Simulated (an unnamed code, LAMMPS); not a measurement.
# Amorphous SiO2 (84 atoms), relaxed: mesh and functional compared

Which bonds does the relaxation leave, and how do the Kohn-Sham gap, forces and pressure change with k-mesh and functional?

Calculated with the unnamed code: Kohn-Sham DFT, PBE, PAW (set soft_2), plane waves; cutoff 420 eV, Γ point, fermi-dirac smearing of 0.025 eV.

**The cell**

Density at the start: 2.20 g/cm³. The cell holds 84 atoms: 28 Si and 56 O. Its edges and angles: a = 10.829 Å, b = 10.829 Å, c = 10.829 Å, α = 90.0°, β = 90.0°, γ = 90.0°. 84 atoms (28 Si, 56 O) placed at random at 2.2 g/cm³, melted at 5000 K for 10 ps at fixed volume with the Morse and Coulomb pair potential with partial charges (Pedone, Malavasi, Menziani, Cormack and Segre, J. Phys. Chem. B 110, 11780 (2006)). Quenched from 5000 K to 300 K at 50 K/ps and fixed volume, held 5 ps, then minimised at fixed cell.

Cell and atoms were relaxed with PBE. The walk converged after 9 steps by the program's count, with a largest force component of 0.00262 eV/Å; it began at an r.m.s. force component of 0.67 eV/Å. The edges went from 10.829, 10.829, 10.829 to 11.189, 9.938, 10.989 Å, and the volume from 15.117 to 14.479 Å³ an atom (-4.2 %).

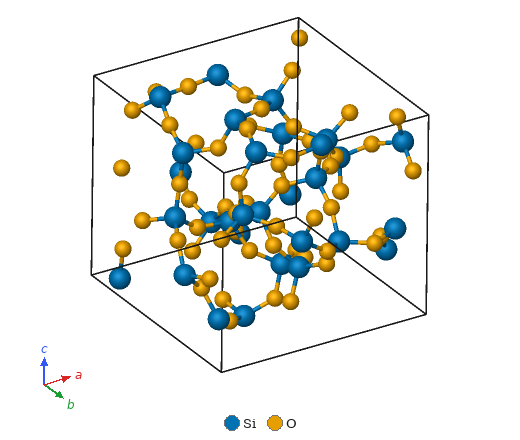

The relaxed cell. Bonds to atoms that aren't drawn are left out. Some periodic images of atoms are drawn too.

The input of the reference single point:

```yaml
crystal:
  lattice:
    - [11.17682, 0.35418, -0.38638]
    - [0.35418, 9.93205, 0.03095]
    - [-0.38638, 0.03095, 10.98229]
  atoms:
    - { symbol: Si, position: [0.22979, 0.27523, 0.35634] }
    - { symbol: Si, position: [0.13451, 0.69883, 0.56725] }
    - { symbol: Si, position: [0.32588, 0.00142, 0.79816] }
    - { symbol: Si, position: [0.79966, 0.00096, 0.38445] }
    [... 78 atom lines left out ...]
    - { symbol: O, position: [0.17845, 0.02051, 0.78457] }
    - { symbol: O, position: [0.55328, 0.52486, 0.24467] }
kpoints:
  mp_grid: { grid: [1, 1, 1] }
hamiltonian:
  xc: pbe
scf:
  occupations: { method: fermi_dirac, width: 0.025 }
output:
  forces: true
  stress: true
  populations: true
  dos:
    method: { smearing: { sigma: 0.08 } }
    de: 0.05
    projected: { site_lists: { O: [O], Si: [Si] } }
  eigenvalues: true
  write_density: true
  write_potential: true
  volumetric_format: npy
```

**Bonds after relaxation**

Bonds by pair of elements; cutoffs follow the first minimum of g(r), held within bounds set by covalent radii, and pairs that aren't listed don't count as bonded:

```
pair A-B  cutoff (Å)  bonds  mean length (Å)  spread (Å)  shortest (Å)  B about A  A about B
    O-Si        2.08    112             1.63       0.012          1.60          2          4
```

How many atoms have how many bonded neighbours:

```
element  mean   2   4
      O     2  56   0
     Si     4   0  28
```

**Beside experiment**

**What experiment says.** The density of pristine, uncompressed silica glass was measured at room temperature as a reference for densified samples (“Siliceous zeolite-derived topology of amorphous silica”, 2023, PMC10710485): density 2.2 g/cm³. A silica glass plate was measured by high-energy x-ray diffraction at 20 K and the Si-O distance was taken from the first PDF peak (“Polyhedral units and network connectivity in calcium aluminosilicate glasses from high-energy x-ray diffraction”, 2000, arxiv:cond-mat/0007490): nearest Si–O distance 1.61 Å; number of O about Si 4. The nearest silicon-silicon distance in amorphous silica was obtained by fitting a symmetric peak to the measured radial distribution (as quoted in “New insights into the origin of the first sharp diffraction peak in amorphous silica from an analysis of chemical and radial ordering”, 2024, arxiv:2403.10632): nearest Si–Si distance 3.08 Å; nearest O–O distance 2.63 Å. The mean Si-O-Si angle was obtained by reanalysing earlier high-energy photon diffraction data in combination with published neutron diffraction data on silica glass (“Bond angle distribution in amorphous germania and silica”, 1996, arxiv:chem-ph/9603004): Si–O–Si angle 148.3 °.

Calculation beside experiment:

```
              quantity   measured   this cell  difference                 method of the measurement
               density  2.2 g/cm³  2.30 g/cm³      +4.4 %                    tabulated bulk density
 nearest Si–O distance     1.61 Å      1.63 Å      +1.4 %         high-energy XRD, PDF Gaussian fit
nearest Si–Si distance     3.08 Å      3.09 Å      +0.3 %     diffraction, Gaussian radial peak fit
  nearest O–O distance     2.63 Å      2.65 Å      +0.8 %     diffraction, Gaussian radial peak fit
  number of O about Si          4           4      +0.0 %         high-energy XRD, PDF Gaussian fit
         Si–O–Si angle    148.3 °       144 °      -3.0 %  x-ray and neutron diffraction, model fit
```

The cell differs from the measured distances by up to 1.4 %, neighbour counts by up to 0.0 %, angles by up to 3.0 % and density by up to 4.4 %. Distances of this cell are positions of the first main peak of g(r), or bond means where the peak is narrow; means over all bonds within a cutoff lie farther out for broad shells. The network comes from the model that made the cell; DFT moved the atoms only locally, and no bond changed. Our coordination numbers hang on a cutoff, and experiments count neighbours in their own ways.

**Levels of theory**

Single points at the relaxed geometry:

```
functional  k-mesh  Kohn-Sham gap (eV)  pressure (GPa)  r.m.s. force component (eV/Å)  SCF cycles     time
       PBE   1×1×1               5.375            0.00                          0.002           7     16 s
       PBE   2×2×2               5.330            0.01                          0.003           7  2.4 min
     HSE06   1×1×1               7.191           -4.74                          0.178          15  3.9 min
    r2SCAN   1×1×1               6.038           -4.68                          0.149           9     48 s
    PBEsol   1×1×1               5.328           -2.41                          0.058           8     16 s
```

The gap is that between the highest filled and lowest empty Kohn-Sham level on the run's k-points. Cutoffs: 420 eV for PBE, HSE06 and PBEsol; 500 eV for r2SCAN. Times come from shared hosts and are rough.

**Findings**

By these cutoffs 100 % of O atoms have 2 and 100 % of Si atoms have 4 neighbours. The Kohn-Sham gap is 5.38 eV with PBE on the 1×1×1 mesh and 5.33 eV on 2×2×2. On the 1×1×1 mesh HSE06 changes the gap by +1.82 eV against PBE. Carrying that shift over to the 2×2×2 mesh gives 5.33 + 1.82 = 7.15 eV, an estimate that takes the shift to be alike at all k-points. On the reference's mesh the gap changes with r2SCAN by +0.66 eV and PBEsol by -0.05 eV. Against the reference the pressure changes with HSE06 by -4.7 GPa, r2SCAN by -4.7 GPa and PBEsol by -2.4 GPa; a negative change means a smaller volume than PBE would take. The denser mesh moves the energy by -0.6 meV/atom and the pressure by +0.01 GPa.

Limits: All single points share the geometry relaxed with PBE. The volume changed by -4.2 % on relaxing; in so small a cell, on this mesh and at this cutoff, the relaxed density is rough. One sample; tail or defect levels can set the gap of a disordered cell. The quench rate of 50 K/ps is many orders above laboratory rates, so the cell is likely richer in defects and strain than a real sample. The network of bonds at the start is that of the classical potential that made the cell, and needn't be the one that DFT or experiment would give. In some runs the program notes that the exchange-correlation potential is rough where the density is thin, the exchange threshold is loose for the stress and the SCF threshold is loose for the stress.

Measured cost of this study's runs, whether or not they are used above (SiO2, 84 atoms), on shared hosts:

| program | run | level | k-mesh | cutoff | hardware | wall time |
| --- | --- | --- | --- | --- | --- | --- |
| unnamed code | SCF | PBE | 1×1×1 | 420 eV | 4 threads of Arm Neoverse V1 | 8.9 s |
| unnamed code | cell relaxation | PBE | 1×1×1 | 420 eV | 4 threads of Arm Neoverse V1 | 2 min |
| unnamed code | SCF and DOS | PBE | 1×1×1 | 420 eV | 4 threads of Arm Neoverse V1 | 16 s |
| unnamed code | SCF and DOS | PBE | 2×2×2 | 420 eV | 4 threads of Arm Neoverse V1 | 2.4 min |
| unnamed code | SCF and DOS | HSE06 | 1×1×1 | 420 eV | 4 threads of Arm Neoverse V1 | 3.9 min |
| unnamed code | SCF and DOS | r2SCAN | 1×1×1 | 500 eV | 4 threads of Arm Neoverse V1 | 48 s |
| unnamed code | SCF and DOS | PBEsol | 1×1×1 | 420 eV | 4 threads of Arm Neoverse V1 | 16 s |

[Logs are printed without paths, hosts, clocks, repeated set-up lines and the standing remarks that a program may print on its own settings, such as how far it seeks lower states.]

[Hosts, paths, dates, database ids (printed as entryN), source tags and the programs' standing remarks are cut or masked in the printed files.]
